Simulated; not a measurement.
# GeN2 (triplet): r2SCANh, wB97M-V, B2PLYP, RPA-PBE over vertical spin and charge gaps and displaced geometries, cc-pVDZ

Aim: run GeN2 (triplet) with these functionals over vertical spin and charge gaps and displaced geometries, and hold them against the top wave-function level at the same points.

Method: cc-pVDZ, all electrons in the functionals, frozen cores in the correlation of double hybrids and RPA; program: unnamed code, Gaussian basis.

Plan: r2SCANh, wB97M-V, B2PLYP, RPA-PBE, at charge 0, triplet; charge 0, singlet; charge 0, quintet; charge 1, doublet; charge 1, quartet; displaced geometry v1; displaced geometry v2 (not every functional at every point).

37 further runs of the same task are left out: 13 for a known fault of the program, 10 that didn't finish, 14 set aside as unsound or not needed.

## Step 1: What is computed

The geometry is a PBE0/def2-TZVP stationary point (not a proven minimum). No spin-orbit coupling is included. The filled d shell of Ge may be among the frozen orbitals whatever the setting's name suggests; the logs give the count.

3 atoms, charge 0, spin multiplicity 3.

Atoms are counted from 1 here; the program's logs count them from 0.

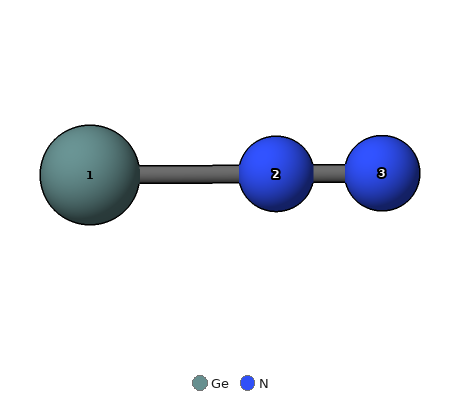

The structure; germanium teal, nitrogen blue; atoms are numbered from 1 in the order of the file.

No dispersion term is added; wB97M-V holds VV10 nonlocal correlation.

The geometry shown and the zero of energy belong to the point charge 0, triplet. The yardstick, UCCSD(T), and other wave-function levels (R restricted, U unrestricted, valence and pair active spaces) come from earlier runs.

## Step 2: r2SCANh, charge 0, triplet

File in.yaml:

```yaml
crystal:
  periodic: [false, false, false]
  atoms:
    - {symbol: Ge, position_ang: [0.000000, 0.000000, 1.679400]}
    - {symbol: N, position_ang: [0.000000, 0.000000, -0.281900]}
    - {symbol: N, position_ang: [0.000000, 0.000000, -1.397500]}
basis:
  gaussian: {orbitals: cc-pVDZ}
magnetization: {spin_polarized: true, initial_magnetization: 2}
hamiltonian: {xc: {name: r2SCANh}}
```

Started as:

```
$ dft run in.yaml --threads 1 --pin off --events-out ev --progress --plain --max-ram 2393MiB
```

Output:

```text
Functional definition: r2SCANh
  name "r2SCANh"
  cite "Bursch, Neugebauer, Ehlert & Grimme, J. Chem. Phys. 156, 134105 (2022) doi:10.1063/5.0086040"
  cite "Furness, Kaplan, Ning, Perdew & Sun, J. Phys. Chem. Lett. 11, 8208 (2020) doi:10.1021/acs.jpclett.0c02405"
  cite "Furness, Kaplan, Ning, Perdew & Sun, J. Phys. Chem. Lett. 11, 9248 (2020) doi:10.1021/acs.jpclett.0c03077"
  parent r2scan
  parameter a = 0.1
  parameter k0 = 0.174
  parameter k1 = 0.065
  parameter a1 = 4.9479
  exchange = (1 - a)*r2scan_x(k0 = k0, k1 = k1, a1 = a1) + a*exact_x
  correlation = r2scan_c
605 factors; integrals over basis functions are off by at most 5.0e-4 eV
mean field evaluation 1: about -59486.2350 eV, gradient 3.4e1 eV
mean field evaluation 2: about -59402.0135 eV, gradient 1.0e2 eV
mean field evaluation 4: about -59492.1519 eV, gradient 2.0e1 eV
mean field evaluation 8: about -59493.8410 eV, gradient 2.6e-1 eV
mean field evaluation 16: about -59493.8418 eV, gradient 2.7e-4 eV
mean field -59493.84184719 eV, -2186.3583615097 hartree, gradient 4.3e-5 eV, S^2 2.021047; 0 other end points of the search recorded, 0 dependent functions left out
reference -59493.84185428 eV, -2186.3583617706 hartree; 24, 22 occupied and 31, 33 virtual orbitals, 605 factors
Total energy: -59493.84185428 eV, -2186.3583617706 hartree
```

Wall time 5.5 s (1 thread of Arm Neoverse V1, shared host).

From the report: ⟨S²⟩ of the determinant 2.021 (pure triplet: 2.00).

## Step 3: r2SCANh, charge 0, singlet

in.yaml, as its differences from that of step 2:

```diff
@@ -8,3 +8,3 @@
   gaussian: {orbitals: cc-pVDZ}
-magnetization: {spin_polarized: true, initial_magnetization: 2}
+magnetization: {spin_polarized: true, initial_magnetization: 0}
 hamiltonian: {xc: {name: r2SCANh}}
```

Launched as before.

Output, shortened:

```text
Functional definition: r2SCANh
  name "r2SCANh"
  cite "Bursch, Neugebauer, Ehlert & Grimme, J. Chem. Phys. 156, 134105 (2022) doi:10.1063/5.0086040"
  cite "Furness, Kaplan, Ning, Perdew & Sun, J. Phys. Chem. Lett. 11, 8208 (2020) doi:10.1021/acs.jpclett.0c02405"
  cite "Furness, Kaplan, Ning, Perdew & Sun, J. Phys. Chem. Lett. 11, 9248 (2020) doi:10.1021/acs.jpclett.0c03077"
  parent r2scan
[...]
605 factors; integrals over basis functions are off by at most 5.0e-4 eV
[...]
mean field -59493.60230116 eV, -2186.3495583557 hartree, gradient 3.6e-5 eV, S^2 1.013801; 4 other end points of the search recorded, 0 dependent functions left out
reference -59493.60230821 eV, -2186.3495586146 hartree; 23, 23 occupied and 32, 32 virtual orbitals, 605 factors
Total energy: -59493.60230821 eV, -2186.3495586146 hartree
```

It took 18 s on 1 thread of Arm Neoverse V1, shared host.

From the report: ⟨S²⟩ of the determinant 1.014 (pure singlet: 0.00). The determinant is far from a pure spin state, so its energy mixes those of several spin states (harmless only where they are near-degenerate, as at dissociation).

From charge 0, triplet: +0.240 eV.

## Step 4: wB97M-V, charge 0, triplet

in.yaml, as its differences from that of step 3:

```diff
@@ -8,3 +8,4 @@
   gaussian: {orbitals: cc-pVDZ}
-magnetization: {spin_polarized: true, initial_magnetization: 0}
-hamiltonian: {xc: {name: r2SCANh}}
+magnetization: {spin_polarized: true, initial_magnetization: 2}
+hamiltonian: {xc: {name: wB97M-V}}
+output: {forces: true, orbitals: {seedname: orbitals}}
```

Launched as before.

Output, shortened:

```text
Functional definition: wB97M-V
  name "wB97M-V"
  cite "Mardirossian & Head-Gordon, J. Chem. Phys. 144, 214110 (2016) doi:10.1063/1.4952647"
  cite "Becke, J. Chem. Phys. 107, 8554 (1997) doi:10.1063/1.475007"
  cite "Vydrov & Van Voorhis, J. Chem. Phys. 133, 244103 (2010) doi:10.1063/1.3521275"
  # Of w^i u^j: cxij and so on, Table III.
[...]
  gx(w, u) = 1 - cx + cx01*u + cx10*w
  gss(w, u) = css00 + css04*u^4 + css10*w + css20*w^2 + css43*w^4*u^3
  gos(w, u) = cos00 + cos10*w + (cos20 + cos21*u)*w^2 + (cos60 + cos61*u)*w^6
[...]
      + integral(e_c_pw_mod_opposite_spin*gos(b97_w_opposite, b97_u_opposite)) + vv10(b, c)
605 factors; integrals over basis functions are off by at most 5.0e-4 eV
142 factors; integrals over basis functions are off by at most 1.6e-5 eV
[...]
mean field -59492.28542843 eV, -2186.3011641756 hartree, gradient 3.2e-5 eV, S^2 2.013780; 0 other end points of the search recorded, 0 dependent functions left out
[...]
reference -59492.28545398 eV, -2186.3011651144 hartree; 24, 22 occupied and 31, 33 virtual orbitals, 605 factors
Total energy: -59492.28545398 eV, -2186.3011651144 hartree
Atom 0 at     0.000000     0.000000     1.679400 Å, force    -0.000000    -0.000000     0.674687 eV/Å
Atom 1 at     0.000000     0.000000    -0.281900 Å, force     0.000000     0.000000     0.038383 eV/Å
Atom 2 at     0.000000     0.000000    -1.397500 Å, force    -0.000000    -0.000000    -0.713070 eV/Å
Dipole moment:     0.000000     0.000000    -0.073876 e Å
```

Run time: 11 s. Hardware: 1 thread of Arm Neoverse V1, shared host.

From the report: ⟨S²⟩ of the determinant 2.014 (pure triplet: 2.00).

## Step 5: wB97M-V, charge 0, singlet

in.yaml, as its differences from that of step 4:

```diff
@@ -8,3 +8,3 @@
   gaussian: {orbitals: cc-pVDZ}
-magnetization: {spin_polarized: true, initial_magnetization: 2}
+magnetization: {spin_polarized: true, initial_magnetization: 0}
 hamiltonian: {xc: {name: wB97M-V}}
```

Same command.

Output, shortened:

```text
Functional definition: wB97M-V
  name "wB97M-V"
  cite "Mardirossian & Head-Gordon, J. Chem. Phys. 144, 214110 (2016) doi:10.1063/1.4952647"
  cite "Becke, J. Chem. Phys. 107, 8554 (1997) doi:10.1063/1.475007"
  cite "Vydrov & Van Voorhis, J. Chem. Phys. 133, 244103 (2010) doi:10.1063/1.3521275"
  # Of w^i u^j: cxij and so on, Table III.
[...]
  gx(w, u) = 1 - cx + cx01*u + cx10*w
  gss(w, u) = css00 + css04*u^4 + css10*w + css20*w^2 + css43*w^4*u^3
  gos(w, u) = cos00 + cos10*w + (cos20 + cos21*u)*w^2 + (cos60 + cos61*u)*w^6
[...]
      + integral(e_c_pw_mod_opposite_spin*gos(b97_w_opposite, b97_u_opposite)) + vv10(b, c)
605 factors; integrals over basis functions are off by at most 5.0e-4 eV
142 factors; integrals over basis functions are off by at most 1.6e-5 eV
[...]
mean field -59492.03896632 eV, -2186.2921068600 hartree, gradient 2.1e-5 eV, S^2 1.007903; 4 other end points of the search recorded, 0 dependent functions left out
[...]
reference -59492.03899237 eV, -2186.2921078171 hartree; 23, 23 occupied and 32, 32 virtual orbitals, 605 factors
Total energy: -59492.03899237 eV, -2186.2921078171 hartree
Atom 0 at     0.000000     0.000000     1.679400 Å, force    -0.000000    -0.000000     0.692264 eV/Å
Atom 1 at     0.000000     0.000000    -0.281900 Å, force    -0.000000     0.000000     0.022789 eV/Å
Atom 2 at     0.000000     0.000000    -1.397500 Å, force    -0.000000    -0.000000    -0.715053 eV/Å
Dipole moment:     0.000000     0.000000    -0.057130 e Å
```

Wall time 24 s (1 thread of Arm Neoverse V1, shared host).

From the report: ⟨S²⟩ of the determinant 1.008 (pure singlet: 0.00). The determinant is far from a pure spin state, so its energy mixes those of several spin states (harmless only where they are near-degenerate, as at dissociation).

From charge 0, triplet: +0.246 eV.

## Step 6: wB97M-V, charge 0, quintet

in.yaml, as its differences from that of step 5:

```diff
@@ -8,3 +8,3 @@
   gaussian: {orbitals: cc-pVDZ}
-magnetization: {spin_polarized: true, initial_magnetization: 0}
+magnetization: {spin_polarized: true, initial_magnetization: 4}
 hamiltonian: {xc: {name: wB97M-V}}
```

Same command.

Output, shortened:

```text
Functional definition: wB97M-V
  name "wB97M-V"
  cite "Mardirossian & Head-Gordon, J. Chem. Phys. 144, 214110 (2016) doi:10.1063/1.4952647"
  cite "Becke, J. Chem. Phys. 107, 8554 (1997) doi:10.1063/1.475007"
  cite "Vydrov & Van Voorhis, J. Chem. Phys. 133, 244103 (2010) doi:10.1063/1.3521275"
  # Of w^i u^j: cxij and so on, Table III.
[...]
  gx(w, u) = 1 - cx + cx01*u + cx10*w
  gss(w, u) = css00 + css04*u^4 + css10*w + css20*w^2 + css43*w^4*u^3
  gos(w, u) = cos00 + cos10*w + (cos20 + cos21*u)*w^2 + (cos60 + cos61*u)*w^6
[...]
      + integral(e_c_pw_mod_opposite_spin*gos(b97_w_opposite, b97_u_opposite)) + vv10(b, c)
605 factors; integrals over basis functions are off by at most 5.0e-4 eV
142 factors; integrals over basis functions are off by at most 1.6e-5 eV
[...]
mean field -59485.53979047 eV, -2186.0532665528 hartree, gradient 3.4e-5 eV, S^2 6.005408; 1 other end points of the search recorded, 0 dependent functions left out
[...]
reference -59485.53981592 eV, -2186.0532674882 hartree; 25, 21 occupied and 30, 34 virtual orbitals, 605 factors
Total energy: -59485.53981592 eV, -2186.0532674882 hartree
Atom 0 at     0.000000     0.000000     1.679400 Å, force    -0.000000    -0.000000    -1.783250 eV/Å
Atom 1 at     0.000000     0.000000    -0.281900 Å, force    -0.000000     0.000000    11.861390 eV/Å
Atom 2 at     0.000000     0.000000    -1.397500 Å, force    -0.000000     0.000000   -10.078139 eV/Å
Dipole moment:     0.000000     0.000000     0.762024 e Å
```

Run time: 15 s. Hardware: 1 thread of Arm Neoverse V1, shared host.

From the report: ⟨S²⟩ of the determinant 6.005 (pure quintet: 6.00).

From charge 0, triplet: +6.746 eV.

## Step 7: wB97M-V, charge 1, doublet

in.yaml, as its differences from that of step 6:

```diff
@@ -8,4 +8,5 @@
   gaussian: {orbitals: cc-pVDZ}
-magnetization: {spin_polarized: true, initial_magnetization: 4}
+total_charge: 1
+magnetization: {spin_polarized: true, initial_magnetization: 1}
 hamiltonian: {xc: {name: wB97M-V}}
-output: {forces: true, orbitals: {seedname: orbitals}}
+output: {orbitals: {seedname: orbitals}}
```

Same command.

Output, shortened:

```text
Functional definition: wB97M-V
  name "wB97M-V"
  cite "Mardirossian & Head-Gordon, J. Chem. Phys. 144, 214110 (2016) doi:10.1063/1.4952647"
  cite "Becke, J. Chem. Phys. 107, 8554 (1997) doi:10.1063/1.475007"
  cite "Vydrov & Van Voorhis, J. Chem. Phys. 133, 244103 (2010) doi:10.1063/1.3521275"
  # Of w^i u^j: cxij and so on, Table III.
[...]
  gx(w, u) = 1 - cx + cx01*u + cx10*w
  gss(w, u) = css00 + css04*u^4 + css10*w + css20*w^2 + css43*w^4*u^3
  gos(w, u) = cos00 + cos10*w + (cos20 + cos21*u)*w^2 + (cos60 + cos61*u)*w^6
[...]
      + integral(e_c_pw_mod_opposite_spin*gos(b97_w_opposite, b97_u_opposite)) + vv10(b, c)
605 factors; integrals over basis functions are off by at most 5.0e-4 eV
142 factors; integrals over basis functions are off by at most 1.6e-5 eV
[...]
mean field -59484.67753900 eV, -2186.0215793957 hartree, gradient 2.6e-5 eV, S^2 0.755642; 0 other end points of the search recorded, 0 dependent functions left out
reference -59484.67756643 eV, -2186.0215804037 hartree; 23, 22 occupied and 32, 33 virtual orbitals, 605 factors
Total energy: -59484.67756643 eV, -2186.0215804037 hartree
```

Run time: 11 s. Hardware: 1 thread of Arm Neoverse V1, shared host.

From the report: ⟨S²⟩ of the determinant 0.756 (pure doublet: 0.75).

From charge 0, triplet: +7.608 eV.

## Step 8: wB97M-V, charge 1, quartet

in.yaml, as its differences from that of step 7:

```diff
@@ -9,4 +9,4 @@
 total_charge: 1
-magnetization: {spin_polarized: true, initial_magnetization: 1}
+magnetization: {spin_polarized: true, initial_magnetization: 3}
 hamiltonian: {xc: {name: wB97M-V}}
-output: {orbitals: {seedname: orbitals}}
+output: {forces: true, orbitals: {seedname: orbitals}}
```

The command is unchanged.

Output, shortened:

```text
Functional definition: wB97M-V
  name "wB97M-V"
  cite "Mardirossian & Head-Gordon, J. Chem. Phys. 144, 214110 (2016) doi:10.1063/1.4952647"
  cite "Becke, J. Chem. Phys. 107, 8554 (1997) doi:10.1063/1.475007"
  cite "Vydrov & Van Voorhis, J. Chem. Phys. 133, 244103 (2010) doi:10.1063/1.3521275"
  # Of w^i u^j: cxij and so on, Table III.
[...]
  gx(w, u) = 1 - cx + cx01*u + cx10*w
  gss(w, u) = css00 + css04*u^4 + css10*w + css20*w^2 + css43*w^4*u^3
  gos(w, u) = cos00 + cos10*w + (cos20 + cos21*u)*w^2 + (cos60 + cos61*u)*w^6
[...]
      + integral(e_c_pw_mod_opposite_spin*gos(b97_w_opposite, b97_u_opposite)) + vv10(b, c)
605 factors; integrals over basis functions are off by at most 5.0e-4 eV
142 factors; integrals over basis functions are off by at most 1.6e-5 eV
[...]
mean field -59480.31631637 eV, -2185.8613074201 hartree, gradient 8.2e-5 eV, S^2 3.755022; 0 other end points of the search recorded, 0 dependent functions left out
[...]
reference -59480.31634298 eV, -2185.8613083982 hartree; 24, 21 occupied and 31, 34 virtual orbitals, 605 factors
Total energy: -59480.31634298 eV, -2185.8613083982 hartree
Atom 0 at     0.000000     0.000000     1.679400 Å, force    -0.000000    -0.000000    -1.192525 eV/Å
Atom 1 at     0.000000     0.000000    -0.281900 Å, force    -0.000000     0.000000     0.171055 eV/Å
Atom 2 at     0.000000     0.000000    -1.397500 Å, force    -0.000000     0.000000     1.021470 eV/Å
Dipole moment:     0.000000     0.000000     0.083372 e Å
```

It took 11 s on 1 thread of Arm Neoverse V1, shared host.

From the report: ⟨S²⟩ of the determinant 3.755 (pure quartet: 3.75).

From charge 0, triplet: +11.969 eV.

## Step 9: wB97M-V, displaced geometry v1

File in.yaml:

```yaml
crystal:
  periodic: [false, false, false]
  atoms:
    - {symbol: Ge, position_ang: [-0.015433, -0.009008, 1.701040]}
    - {symbol: N, position_ang: [-0.016266, -0.025151, -0.271413]}
    - {symbol: N, position_ang: [0.031698, 0.034159, -1.429627]}
basis:
  gaussian: {orbitals: cc-pVDZ}
magnetization: {spin_polarized: true, initial_magnetization: 2}
hamiltonian: {xc: {name: wB97M-V}}
output: {forces: true, orbitals: {seedname: orbitals}}
```

Launched as before.

Output, shortened:

```text
Functional definition: wB97M-V
  name "wB97M-V"
  cite "Mardirossian & Head-Gordon, J. Chem. Phys. 144, 214110 (2016) doi:10.1063/1.4952647"
  cite "Becke, J. Chem. Phys. 107, 8554 (1997) doi:10.1063/1.475007"
  cite "Vydrov & Van Voorhis, J. Chem. Phys. 133, 244103 (2010) doi:10.1063/1.3521275"
  # Of w^i u^j: cxij and so on, Table III.
[...]
  gx(w, u) = 1 - cx + cx01*u + cx10*w
  gss(w, u) = css00 + css04*u^4 + css10*w + css20*w^2 + css43*w^4*u^3
  gos(w, u) = cos00 + cos10*w + (cos20 + cos21*u)*w^2 + (cos60 + cos61*u)*w^6
[...]
      + integral(e_c_pw_mod_opposite_spin*gos(b97_w_opposite, b97_u_opposite)) + vv10(b, c)
605 factors; integrals over basis functions are off by at most 7.1e-4 eV
142 factors; integrals over basis functions are off by at most 1.6e-5 eV
[...]
mean field -59492.19546778 eV, -2186.2978581824 hartree, gradient 4.9e-5 eV, S^2 2.020525; 0 other end points of the search recorded, 0 dependent functions left out
[...]
reference -59492.19549363 eV, -2186.2978591325 hartree; 24, 22 occupied and 31, 33 virtual orbitals, 605 factors
Total energy: -59492.19549363 eV, -2186.2978591325 hartree
Atom 0 at    -0.015433    -0.009008     1.701040 Å, force    -0.024748    -0.034025     0.146405 eV/Å
Atom 1 at    -0.016266    -0.025151    -0.271413 Å, force     0.250695     0.321158    -4.582249 eV/Å
Atom 2 at     0.031698     0.034159    -1.429627 Å, force    -0.225947    -0.287133     4.435844 eV/Å
Dipole moment:     0.000168     0.000358     0.015643 e Å
```

Wall time 12 s (1 thread of Arm Neoverse V1, shared host).

From the report: ⟨S²⟩ of the determinant 2.021 (pure triplet: 2.00).

From charge 0, triplet: +0.090 eV.

## Step 10: wB97M-V, displaced geometry v2

File in.yaml:

```yaml
crystal:
  periodic: [false, false, false]
  atoms:
    - {symbol: Ge, position_ang: [0.084376, 0.005225, 1.674398]}
    - {symbol: N, position_ang: [-0.080498, 0.013599, -0.275309]}
    - {symbol: N, position_ang: [-0.003878, -0.018825, -1.399089]}
basis:
  gaussian: {orbitals: cc-pVDZ}
magnetization: {spin_polarized: true, initial_magnetization: 2}
hamiltonian: {xc: {name: wB97M-V}}
output: {forces: true, orbitals: {seedname: orbitals}}
```

The command is unchanged.

Output, shortened:

```text
Functional definition: wB97M-V
  name "wB97M-V"
  cite "Mardirossian & Head-Gordon, J. Chem. Phys. 144, 214110 (2016) doi:10.1063/1.4952647"
  cite "Becke, J. Chem. Phys. 107, 8554 (1997) doi:10.1063/1.475007"
  cite "Vydrov & Van Voorhis, J. Chem. Phys. 133, 244103 (2010) doi:10.1063/1.3521275"
  # Of w^i u^j: cxij and so on, Table III.
[...]
  gx(w, u) = 1 - cx + cx01*u + cx10*w
  gss(w, u) = css00 + css04*u^4 + css10*w + css20*w^2 + css43*w^4*u^3
  gos(w, u) = cos00 + cos10*w + (cos20 + cos21*u)*w^2 + (cos60 + cos61*u)*w^6
[...]
      + integral(e_c_pw_mod_opposite_spin*gos(b97_w_opposite, b97_u_opposite)) + vv10(b, c)
605 factors; integrals over basis functions are off by at most 5.4e-4 eV
142 factors; integrals over basis functions are off by at most 1.5e-5 eV
[...]
mean field -59492.26696618 eV, -2186.3004857003 hartree, gradient 5.8e-5 eV, S^2 2.015496; 0 other end points of the search recorded, 0 dependent functions left out
[...]
reference -59492.26699182 eV, -2186.3004866424 hartree; 24, 22 occupied and 31, 33 virtual orbitals, 605 factors
Total energy: -59492.26699182 eV, -2186.3004866424 hartree
Atom 0 at     0.084376     0.005225     1.674398 Å, force    -0.047456     0.019199     0.633207 eV/Å
Atom 1 at    -0.080498     0.013599    -0.275309 Å, force     0.266504    -0.075766    -1.275637 eV/Å
Atom 2 at    -0.003878    -0.018825    -1.399089 Å, force    -0.219048     0.056567     0.642430 eV/Å
Dipole moment:    -0.003427     0.000031    -0.050700 e Å
```

Run time: 13 s. Hardware: 1 thread of Arm Neoverse V1, shared host.

From the report: ⟨S²⟩ of the determinant 2.015 (pure triplet: 2.00).

From charge 0, triplet: +0.018 eV.

## Step 11: B2PLYP, charge 0, triplet

File in.yaml:

```yaml
crystal:
  periodic: [false, false, false]
  atoms:
    - {symbol: Ge, position_ang: [0.000000, 0.000000, 1.679400]}
    - {symbol: N, position_ang: [0.000000, 0.000000, -0.281900]}
    - {symbol: N, position_ang: [0.000000, 0.000000, -1.397500]}
basis:
  gaussian: {orbitals: cc-pVDZ}
magnetization: {spin_polarized: true, initial_magnetization: 2}
hamiltonian: {xc: {name: B2PLYP}}
correlation: {electrons: outside_noble_gas}
```

The command is unchanged.

Output, shortened:

```text
Functional definition: B2PLYP
  name "B2PLYP"
  cite "Grimme, J. Chem. Phys. 124, 034108 (2006) doi:10.1063/1.2148954"
  cite "Becke, Phys. Rev. A 38, 3098 (1988) doi:10.1103/PhysRevA.38.3098"
  cite "Lee, Yang & Parr, Phys. Rev. B 37, 785 (1988) doi:10.1103/PhysRevB.37.785"
[...]
605 factors; integrals over basis functions are off by at most 5.0e-4 eV
[...]
mean field -59478.75895116 eV, -2185.8040753041 hartree, gradient 7.0e-6 eV, S^2 2.035877; 0 other end points of the search recorded, 0 dependent functions left out
16 core orbitals not correlated: weight in the atoms' cores, before any rotation towards them, 0.995 or more for the frozen orbitals, at most 0.003 for the correlated occupied ones
reference -59478.75905498 eV, -2185.8040791196 hartree; 8, 6 occupied and 31, 33 virtual orbitals, 605 factors
second order -12.69391276 eV of doubles, -0.00000000 eV of singles
Total energy: -59482.18641143 eV, -2185.9300321459 hartree
```

It took 3.2 s on 1 thread of Arm Neoverse V1, shared host.

From the report: ⟨S²⟩ of the determinant 2.036 (pure triplet: 2.00).

## Step 12: B2PLYP, charge 0, singlet

in.yaml, as its differences from that of step 11:

```diff
@@ -8,3 +8,3 @@
   gaussian: {orbitals: cc-pVDZ}
-magnetization: {spin_polarized: true, initial_magnetization: 2}
+magnetization: {spin_polarized: true, initial_magnetization: 0}
 hamiltonian: {xc: {name: B2PLYP}}
```

Same command.

Output, shortened:

```text
Functional definition: B2PLYP
  name "B2PLYP"
  cite "Grimme, J. Chem. Phys. 124, 034108 (2006) doi:10.1063/1.2148954"
  cite "Becke, Phys. Rev. A 38, 3098 (1988) doi:10.1103/PhysRevA.38.3098"
  cite "Lee, Yang & Parr, Phys. Rev. B 37, 785 (1988) doi:10.1103/PhysRevB.37.785"
[...]
605 factors; integrals over basis functions are off by at most 5.0e-4 eV
[...]
mean field -59478.49709192 eV, -2185.7944521547 hartree, gradient 2.7e-6 eV, S^2 1.019294; 6 other end points of the search recorded, 0 dependent functions left out
16 core orbitals not correlated: weight in the atoms' cores, before any rotation towards them, 0.995 or more for the frozen orbitals, at most 0.003 for the correlated occupied ones
reference -59478.49719487 eV, -2185.7944559379 hartree; 7, 7 occupied and 32, 32 virtual orbitals, 605 factors
second order -12.84575443 eV of doubles, -0.00000000 eV of singles
Total energy: -59481.96554856 eV, -2185.9219155853 hartree
```

Run time: 12 s. Hardware: 1 thread of Arm Neoverse V1, shared host.

From the report: ⟨S²⟩ of the determinant 1.019 (pure singlet: 0.00). The determinant is far from a pure spin state, so its energy mixes those of several spin states (harmless only where they are near-degenerate, as at dissociation).

From charge 0, triplet: +0.221 eV.

[end of part 1 of 2]
